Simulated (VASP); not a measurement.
# Gap, carriers and strain in ZrSe2, part 3 of 3

The runs below take ZrSe2 at its given cell and follow the band edges through several levels. The start is a cell from a database of measured crystal structures.

VASP 6.6.1, plane waves and PAW; the level of theory is named at each step.

So far, least gap on mesh and path (eV): step 3 (bands on a dense mesh, PBE) 0.299; step 5 (bands with spin-orbit coupling, PBE, spin-orbit coupling) 0.161; step 8 (bands on the mesh of the strain series, PBE) 0.296; step 10 (bands of the strained cell, strain hydrostatic -0.5 %, PBE) 0.231; step 16 (bands of the strained cell, strain along x 0.5 %, PBE) 0.306.

The database entry behind the starting cell differs from later determinations by our own check (c about 0.8 % long), so it need not match the best structure at ambient conditions.

## Step 20: Bands of the strained cell

Contents of INCAR:

```
SYSTEM = ZrSe2
PREC = Accurate
ENCUT = 400
EDIFF = 1E-06
NELM = 100
ISMEAR = 0
SIGMA = 0.02
LREAL = .FALSE.
ALGO = Normal
GGA = PE
NBANDS = 25
LASPH = .TRUE.
LORBIT = 11
LWAVE = .FALSE.
LCHARG = .FALSE.
KPAR = 4
ISIF = 2
```

Contents of POSCAR:

```
ZrSe2
1.0
    3.7980000000      0.0000000000      0.0000000000
   -1.8990000000      3.3056098200      0.0000000000
    0.0000000000      0.0000000000      6.1920000000
Zr Se
1 2
Direct
    0.0000000000      0.0000000000      0.0000000000
    0.3329518314      0.6659046629      0.2540628663
    0.6670481686      0.3340953371      0.7459371337
```

Contents of KPOINTS:

```
Automatic mesh
0
Gamma
8 8 6
0 0 0
```

Contents of KPOINTS_OPT:

```
Line mode
16
Line-mode
Reciprocal
  0.00000000   0.00000000   0.00000000 GAMMA
 -0.66501247   0.33250623   0.00000000 X

 -0.66501247   0.33250623   0.00000000 X
 -0.50000000   0.00000000   0.00000000 S

 -0.50000000   0.00000000   0.00000000 S
 -0.50000000   0.00000000   0.50000000 R

 -0.50000000   0.00000000   0.50000000 R
 -0.66501247   0.33250623   0.50000000 A

 -0.66501247   0.33250623   0.50000000 A
  0.00000000   0.00000000   0.50000000 Z

  0.00000000   0.00000000   0.50000000 Z
  0.00000000   0.00000000   0.00000000 GAMMA

  0.00000000   0.00000000   0.00000000 GAMMA
  0.00000000  -0.50000000   0.00000000 Y

  0.00000000  -0.50000000   0.00000000 Y
 -0.33498753  -0.33250623   0.00000000 X1

 -0.33498753  -0.33250623   0.00000000 X1
 -0.33498753  -0.33250623   0.50000000 A1

 -0.33498753  -0.33250623   0.50000000 A1
  0.00000000  -0.50000000   0.50000000 T

  0.00000000  -0.50000000   0.50000000 T
  0.00000000  -0.50000000   0.00000000 Y

  0.00000000   0.00000000   0.50000000 Z
  0.00000000  -0.50000000   0.50000000 T
```

The projector-augmented-wave data sets are Zr_sv and Se (PBE family, release 64).

Run with:

```sh
$ mpirun -np 4 vasp_std
```

It took 47 s on 4 MPI ranks of Intel Xeon 6975P-C (Granite Rapids), shared host; peak memory 1.3 GiB; 2.4 min of CPU time.

Electronic bands along the path, in eV, zero at the valence-band top; v1 is the highest filled band, c1 the lowest empty one:

```csv
point,v4,v3,v2,v1,c1,c2,c3,c4
Γ,-2.65,-0.09,-0.06,0.00,1.01,1.04,1.48,4.16
X,-3.53,-2.34,-2.31,-1.76,1.69,2.52,2.54,3.95
S,-2.68,-2.48,-2.18,-1.39,0.50,2.47,2.82,4.71
R,-2.67,-2.54,-1.05,-0.99,0.31,2.47,2.80,4.32
A,-3.33,-2.41,-2.02,-2.01,1.75,2.11,2.13,4.77
Z,-2.60,-2.12,-0.27,-0.24,0.98,1.02,1.86,4.57
Γ,-2.65,-0.09,-0.06,0.00,1.01,1.04,1.48,4.16
Y,-2.67,-2.44,-2.20,-1.35,0.50,2.46,2.81,4.70
X1,-3.53,-2.34,-2.31,-1.76,1.69,2.52,2.54,3.95
A1,-3.33,-2.41,-2.02,-2.01,1.75,2.11,2.13,4.77
T,-2.63,-2.53,-1.01,-1.00,0.30,2.46,2.79,4.33
Y,-2.67,-2.44,-2.20,-1.35,0.50,2.46,2.81,4.70
jump to Z,-2.60,-2.12,-0.27,-0.24,0.98,1.02,1.86,4.57
T,-2.63,-2.53,-1.01,-1.00,0.30,2.46,2.79,4.33
```

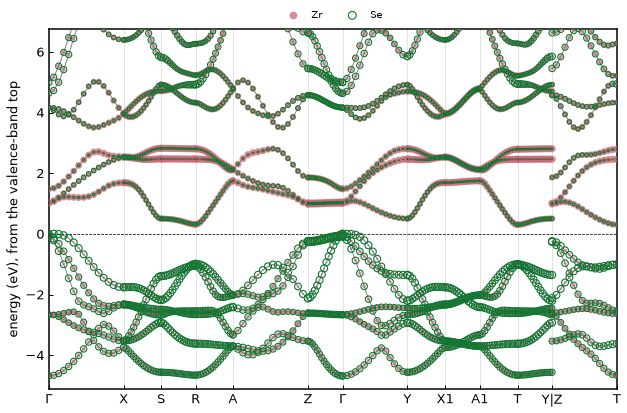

Electronic bands along the path; dots are coloured as in the legend, and their area grows with the weight.

For the least gap on mesh and path, step 8 gave 0.296 eV; this run, with strain along y 0.5 %, gives 0.302 eV.

## Step 21: Strained cell, atoms relaxed

INCAR, as its differences from that of step 20:

```diff
@@ -10,3 +10,3 @@
 GGA = PE
-NBANDS = 25
+NBANDS = 18
 LASPH = .TRUE.
@@ -16,2 +16,5 @@
 KPAR = 4
+IBRION = 2
+NSW = 30
 ISIF = 2
+EDIFFG = -0.003
```

Contents of POSCAR:

```
ZrSe2
1.0
    3.7980000000      0.0000000000      0.0000000000
   -1.8990000000      3.2891640000      0.0000000000
    0.0000000000      0.0000000000      6.1610400000
Zr Se
1 2
Direct
    0.0000000000      0.0000000000      0.0000000000
    0.3333330000      0.6666670000      0.2546983659
    0.6666670000      0.3333330000      0.7453016341
```

KPOINTS is that of step 20.

Run with:

```sh
$ mpirun -np 4 vasp_std
```

Elapsed: 19 s, on 4 MPI ranks; peak memory 0.75 GiB.

## Step 22: Bands of the strained cell

INCAR, as its differences from that of step 21:

```diff
@@ -10,3 +10,3 @@
 GGA = PE
-NBANDS = 18
+NBANDS = 25
 LASPH = .TRUE.
@@ -16,5 +16,2 @@
 KPAR = 4
-IBRION = 2
-NSW = 30
 ISIF = 2
-EDIFFG = -0.003
```

Contents of POSCAR:

```
ZrSe2
1.0
    3.7980000000      0.0000000000      0.0000000000
   -1.8990000000      3.2891640000      0.0000000000
    0.0000000000      0.0000000000      6.1610400000
Zr Se
1 2
Direct
    0.0000000000      0.0000000000      0.0000000000
    0.3333330000      0.6666670000      0.2558600937
    0.6666670000      0.3333330000      0.7441399063
```

KPOINTS is that of step 21.

Contents of KPOINTS_OPT:

```
Line mode
16
Line-mode
Reciprocal
  0.00000000   0.00000000   0.00000000 GAMMA
  0.50000000   0.00000000   0.00000000 M

  0.50000000   0.00000000   0.00000000 M
  0.33333333   0.33333333   0.00000000 K

  0.33333333   0.33333333   0.00000000 K
  0.00000000   0.00000000   0.00000000 GAMMA

  0.00000000   0.00000000   0.00000000 GAMMA
  0.00000000   0.00000000   0.50000000 A

  0.00000000   0.00000000   0.50000000 A
  0.50000000   0.00000000   0.50000000 L

  0.50000000   0.00000000   0.50000000 L
  0.33333333   0.33333333   0.50000000 H

  0.33333333   0.33333333   0.50000000 H
  0.00000000   0.00000000   0.50000000 A

  0.50000000   0.00000000   0.50000000 L
  0.50000000   0.00000000   0.00000000 M

  0.33333333   0.33333333   0.00000000 K
  0.33333333   0.33333333   0.50000000 H
```

Run with:

```sh
$ mpirun -np 4 vasp_std
```

The job ended after 29 s (4 MPI ranks; peak memory 0.93 GiB; 90 s of CPU time).

Electronic bands along the path, in eV, zero at the valence-band top; v1 is the highest filled band, c1 the lowest empty one:

```csv
point,v4,v3,v2,v1,c1,c2,c3,c4
Γ,-2.69,-0.08,-0.08,0.00,1.01,1.01,1.44,4.13
M,-2.73,-2.49,-2.25,-1.41,0.46,2.47,2.82,4.69
K,-3.58,-2.37,-2.37,-1.78,1.68,2.52,2.52,3.94
Γ,-2.69,-0.08,-0.08,0.00,1.01,1.01,1.44,4.13
A,-2.63,-2.19,-0.28,-0.28,0.98,0.98,1.84,4.56
L,-2.69,-2.58,-1.05,-1.00,0.26,2.46,2.80,4.29
H,-3.36,-2.48,-2.05,-2.05,1.74,2.09,2.09,4.80
A,-2.63,-2.19,-0.28,-0.28,0.98,0.98,1.84,4.56
jump to L,-2.69,-2.58,-1.05,-1.00,0.26,2.46,2.80,4.29
M,-2.73,-2.49,-2.25,-1.41,0.46,2.47,2.82,4.69
jump to K,-3.58,-2.37,-2.37,-1.78,1.68,2.52,2.52,3.94
H,-3.36,-2.48,-2.05,-2.05,1.74,2.09,2.09,4.80
```

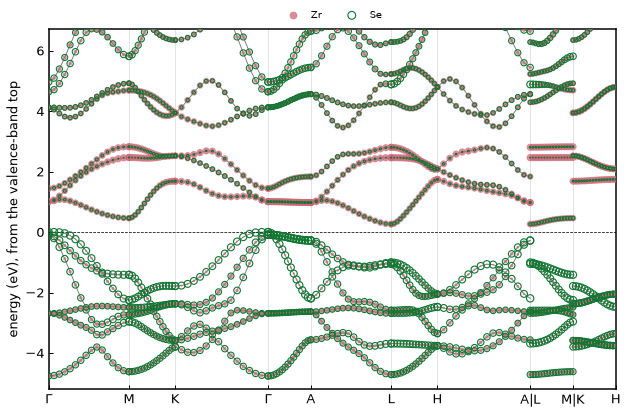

Electronic bands along the path; dots are coloured as in the legend, and their area grows with the weight.

Between step 8 and this run (strain along z -0.5 %) the value for the least gap on mesh and path moves from 0.296 eV to 0.263 eV.

## Step 23: Strained cell, atoms relaxed

INCAR, as its differences from that of step 22:

```diff
@@ -10,3 +10,3 @@
 GGA = PE
-NBANDS = 25
+NBANDS = 18
 LASPH = .TRUE.
@@ -16,2 +16,5 @@
 KPAR = 4
+IBRION = 2
+NSW = 30
 ISIF = 2
+EDIFFG = -0.003
```

Contents of POSCAR:

```
ZrSe2
1.0
    3.7980000000      0.0000000000      0.0000000000
   -1.8990000000      3.2891640000      0.0000000000
    0.0000000000      0.0000000000      6.2229600000
Zr Se
1 2
Direct
    0.0000000000      0.0000000000      0.0000000000
    0.3333330000      0.6666670000      0.2546983659
    0.6666670000      0.3333330000      0.7453016341
```

KPOINTS is that of step 22.

Run with:

```sh
$ mpirun -np 4 vasp_std
```

It took 16 s on 4 MPI ranks; peak memory 0.8 GiB.

## Step 24: Bands of the strained cell

INCAR, as its differences from that of step 23:

```diff
@@ -10,3 +10,3 @@
 GGA = PE
-NBANDS = 18
+NBANDS = 25
 LASPH = .TRUE.
@@ -16,5 +16,2 @@
 KPAR = 4
-IBRION = 2
-NSW = 30
 ISIF = 2
-EDIFFG = -0.003
```

Contents of POSCAR:

```
ZrSe2
1.0
    3.7980000000      0.0000000000      0.0000000000
   -1.8990000000      3.2891640000      0.0000000000
    0.0000000000      0.0000000000      6.2229600000
Zr Se
1 2
Direct
    0.0000000000      0.0000000000      0.0000000000
    0.3333330000      0.6666670000      0.2536055676
    0.6666670000      0.3333330000      0.7463944324
```

KPOINTS is that of step 23.

KPOINTS_OPT is that of step 22.

Run with:

```sh
$ mpirun -np 4 vasp_std
```

It took 29 s on 4 MPI ranks; peak memory 0.89 GiB.

Electronic bands along the path, in eV, zero at the valence-band top; v1 is the highest filled band, c1 the lowest empty one:

```csv
point,v4,v3,v2,v1,c1,c2,c3,c4
Γ,-2.61,-0.02,-0.02,0.00,1.07,1.07,1.50,4.21
M,-2.66,-2.43,-2.15,-1.32,0.52,2.53,2.89,4.76
K,-3.51,-2.30,-2.30,-1.74,1.75,2.57,2.57,4.01
Γ,-2.61,-0.02,-0.02,0.00,1.07,1.07,1.50,4.21
A,-2.56,-2.09,-0.20,-0.20,1.04,1.04,1.89,4.60
L,-2.61,-2.53,-0.99,-0.98,0.33,2.53,2.87,4.38
H,-3.30,-2.38,-2.00,-2.00,1.81,2.16,2.16,4.83
A,-2.56,-2.09,-0.20,-0.20,1.04,1.04,1.89,4.60
jump to L,-2.61,-2.53,-0.99,-0.98,0.33,2.53,2.87,4.38
M,-2.66,-2.43,-2.15,-1.32,0.52,2.53,2.89,4.76
jump to K,-3.51,-2.30,-2.30,-1.74,1.75,2.57,2.57,4.01
H,-3.30,-2.38,-2.00,-2.00,1.81,2.16,2.16,4.83
```

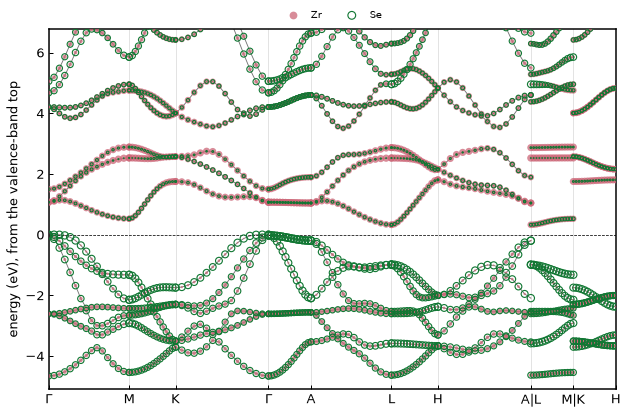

Electronic bands along the path; dots are coloured as in the legend, and their area grows with the weight.

For the least gap on mesh and path, step 8 gave 0.296 eV; this run, with strain along z 0.5 %, gives 0.326 eV.

## Step 25: Deformation of the gap

This step: gap under strain, PBE; plane waves and PAW (VASP 6.6.1).

The slopes are differences of the gaps above.

This step runs nothing: it gathers the runs above.

Linear strain along the axis, or along all three; slopes differ where strain splits an edge or moves it to another point. Gap under strain:

```csv
strain,gap at -0.5 % (eV),gap unstrained (eV),gap at +0.5 % (eV),slope under compression (eV per unit strain),slope under tension (eV per unit strain)
hydrostatic,0.2312,0.296,0.355,12.96,11.8
along x,0.2711,0.296,0.3059,4.98,1.98
along y,0.2755,0.296,0.3016,4.1,1.12
along z,0.2635,0.296,0.326,6.5,6
```

## Step 26: Orbitals for bands with HSE06

This step: PBE; plane waves and PAW (Zr_sv, Se) (VASP 6.6.1).

The hybrid starts from PBE orbitals, which saves many expensive cycles.

Contents of INCAR:

```
SYSTEM = ZrSe2
PREC = Accurate
ENCUT = 400
EDIFF = 1E-05
NELM = 100
ISMEAR = 0
SIGMA = 0.02
LREAL = .FALSE.
ALGO = Normal
GGA = PE
NBANDS = 18
LASPH = .TRUE.
LORBIT = 11
LWAVE = .TRUE.
LCHARG = .FALSE.
KPAR = 4
```

Contents of POSCAR:

```
ZrSe2
1.0
    3.7980000000      0.0000000000      0.0000000000
   -1.8990000000      3.2891640000      0.0000000000
    0.0000000000      0.0000000000      6.1920000000
Zr Se
1 2
Direct
    0.0000000000      0.0000000000      0.0000000000
    0.3333330000      0.6666670000      0.2546983659
    0.6666670000      0.3333330000      0.7453016341
```

Contents of KPOINTS:

```
Automatic mesh
0
Gamma
4 4 4
0 0 0
```

Run with:

```sh
$ mpirun -np 4 vasp_std
```

The job ended after 4 s (4 MPI ranks; peak memory 0.65 GiB).

A gap read on the k-mesh alone can miss the band edges.

Numbers from this step:

```
SCF cycles                     : 11
bands                          : 18
irreducible k-points           : 13
free energy (TOTEN)            : -19.47 eV
Fermi energy                   : 4.439 eV
pressure                       : 1.147 GPa
valence top at k               : 0, 0, 0
gap on the k-mesh              : 0.2514 eV
least direct gap on the k-mesh : 0.9857 eV
```

## Step 27: Bands with HSE06

This step: HSE06; plane waves and PAW (Zr_sv, Se) (VASP 6.6.1).

A quarter of screened exact exchange corrects much of the semilocal gap error; its cost forces a coarser mesh.

Contents of INCAR:

```
SYSTEM = ZrSe2
PREC = Accurate
ENCUT = 400
EDIFF = 1E-06
NELM = 100
ISMEAR = 0
SIGMA = 0.02
LREAL = .FALSE.
ALGO = Normal
LHFCALC = .TRUE.
AEXX = 0.25
GGA = PE
HFSCREEN = 0.2
LASPH = .TRUE.
NBANDS = 18
PRECFOCK = Fast
LORBIT = 11
LWAVE = .FALSE.
LCHARG = .FALSE.
KPAR = 4
ISIF = 2
```

POSCAR is that of step 26.

KPOINTS is that of step 26.

KPOINTS_OPT, as its differences from that of step 24:

```diff
@@ -1,3 +1,3 @@
 Line mode
-16
+8
 Line-mode
```

The run starts from files that an earlier step left in the folder.

Run with:

```sh
$ mpirun -np 4 vasp_std
```

The job ended after 8.3 min (4 MPI ranks; peak memory 1.1 GiB).

The k-mesh is coarse for exact exchange; levels may shift by about 0.1 eV on a finer one. The PAW data sets were made with PBE, which is usual practice but a small mismatch for other functionals.

Numbers from this step:

```yaml
scf_cycles: 9
free_energy_toten: -23.32 eV
fermi_energy: 3.955 eV
pressure: -0.3502 GPa
least_gap_on_mesh_and_path: 0.9514 eV
least_direct_gap_on_mesh_and_path: 1.785 eV
```

Electronic bands along the path, in eV, zero at the valence-band top; v1 is the highest filled band, c1 the lowest empty one:

```csv
point,v4,v3,v2,v1,c1,c2,c3,c4
Γ,-2.99,-0.08,-0.08,0.00,1.79,1.79,2.29,4.99
M,-2.95,-2.78,-2.45,-1.56,1.14,3.42,3.82,5.62
K,-3.94,-2.60,-2.60,-2.04,2.53,3.43,3.43,4.81
Γ,-2.99,-0.08,-0.08,0.00,1.79,1.79,2.29,4.99
A,-2.93,-2.31,-0.28,-0.28,1.75,1.75,2.71,5.44
L,-2.99,-2.84,-1.20,-1.14,0.95,3.41,3.80,5.22
H,-3.73,-2.73,-2.26,-2.26,2.61,2.99,2.99,5.67
A,-2.93,-2.31,-0.28,-0.28,1.75,1.75,2.71,5.44
jump to L,-2.99,-2.84,-1.20,-1.14,0.95,3.41,3.80,5.22
M,-2.95,-2.78,-2.45,-1.56,1.14,3.42,3.82,5.62
jump to K,-3.94,-2.60,-2.60,-2.04,2.53,3.43,3.43,4.81
H,-3.73,-2.73,-2.26,-2.26,2.61,2.99,2.99,5.67
```

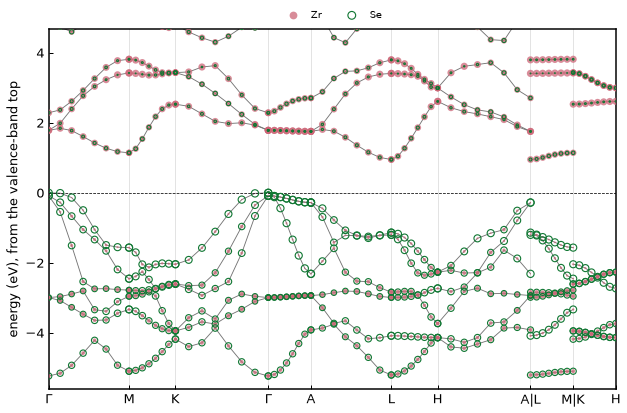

Electronic bands along the path; dots are coloured as in the legend, and their area grows with the weight.

Force by atom:

```csv
atom,x (eV/Å),y (eV/Å),z (eV/Å),size
Zr1,0.000,0.000,0.000,0.000
Se2,0.000,0.000,-0.306,0.306
Se3,0.000,0.000,0.306,0.306
```

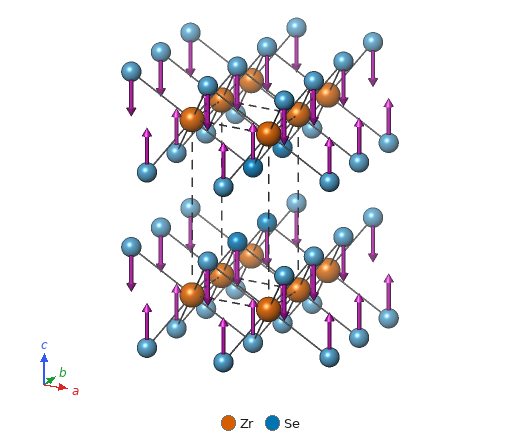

Force as arrows, the longest 0.306 eV/Å. 1×2×1 cells are drawn. Some periodic images of atoms are drawn too.

## Step 28: Results

```json
{
 "gap, PBE": "0.299 eV",
 "gap with spin-orbit coupling": "0.161 eV",
 "gap, HSE06 without spin-orbit coupling": "0.951 eV",
 "electron masses, over edge bands and x, y, z, with spin-orbit coupling": "0.28 to 0.95 electron masses",
 "hole masses, over edge bands and x, y, z, with spin-orbit coupling": "0.15 to 2.0 electron masses",
 "mean electronic dielectric constant": "13.5"
}
```

**Reading.** In this P-3m1 structure, which need not be the stable phase, the PBE gap is 0.30 eV and indirect; the smallest direct gap is 1.04 eV. Spin-orbit coupling changes the gap by -0.14 eV. HSE06, on a coarser mesh, gives 0.95 eV, 0.65 eV more. The two step lengths give masses within 9 % of each other, so the edges are near parabolic along x, y and z; other directions were not tested. An edge lies off the Cartesian axes of reciprocal space, where x, y and z need not be principal axes, so masses along them can mix longitudinal and transverse values. Stretching all axes by 0.5 % moves the gap by +59 meV. Where a small direct gap sets a mass, a semilocal functional that makes the gap too small makes the mass too light; phonons, excitons and temperature are left out.

Comparison with the measured values:

| quantity | measured | PBE | PBE, spin-orbit coupling | HSE06 |
| --- | --- | --- | --- | --- |
| band gap (least gap) (eV) | 1.2 | 0.30 (-0.90 eV) | 0.16 (-1.04 eV) | 0.95 (-0.25 eV) |

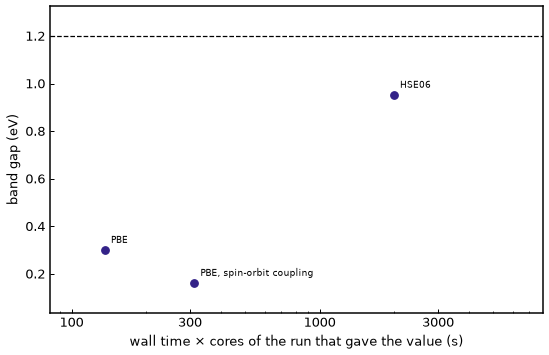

The band gap by level, against the cost of each run; the dashed line is the measured value.

Measured values from arxiv:2210.12074 (2022).

How well it matches: For the band gap, of the levels listed nearest comes HSE06 (-0.25 eV, fair agreement) and farthest PBE, spin-orbit coupling (-1.04 eV, a clear miss). Zero-point and thermal motion shift the measured gap.

[Lines on the potential files, build, host, timing and source positions are cut from VASP's logs without a mark.]

[Logs are printed without paths, hosts, clocks, repeated set-up lines and the standing remarks that a program may print on its own settings, such as how far it seeks lower states.]

[Hosts, paths, dates, database ids (printed as entryN), source tags and the programs' standing remarks are cut or masked in the printed files.]

[In band tables of VASP the shares of atoms and orbitals are scaled to a sum of 1 inside the atoms' spheres.]
